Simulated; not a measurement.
# Bands of Cu₃N along high-symmetry lines

Cu₃N (space group Pm3̄m, No. 221); a = 3.807 Å. These bands were computed with PBEsol (a plane-wave cutoff of 300 eV and 6 × 6 × 6 k-points). Dots are the computed points. Zero is the top of the valence band.

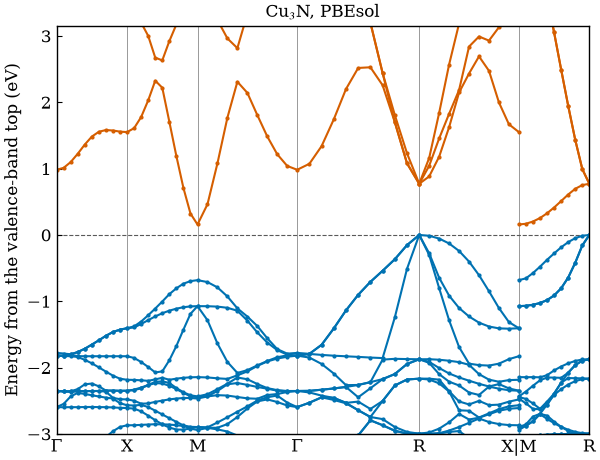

On the lines shown, the highest filled state is at R, the lowest empty one at M. The gap between them is 0.16 eV and indirect; the smallest vertical gap is 0.69 eV, between M and R (about 50 % of the way from M). Gaps from PBEsol tend to fall short of measured ones, often by a third or more.

```
point  highest filled (eV)  lowest empty (eV)  difference (eV)
    Γ                −1.78               0.98             2.76
    X                −1.41               1.55             2.96
    M                −0.68               0.16             0.84
    R                 0.00               0.77             0.77
```

The run (SCF, optical response and bands, PBEsol, Cu3N, 4 atoms, k-mesh 6×6×6, cutoff 300 eV, dense mesh 10×10×10) took 22 s on 4 threads of AMD EPYC 7B13 (Zen 3), shared host.
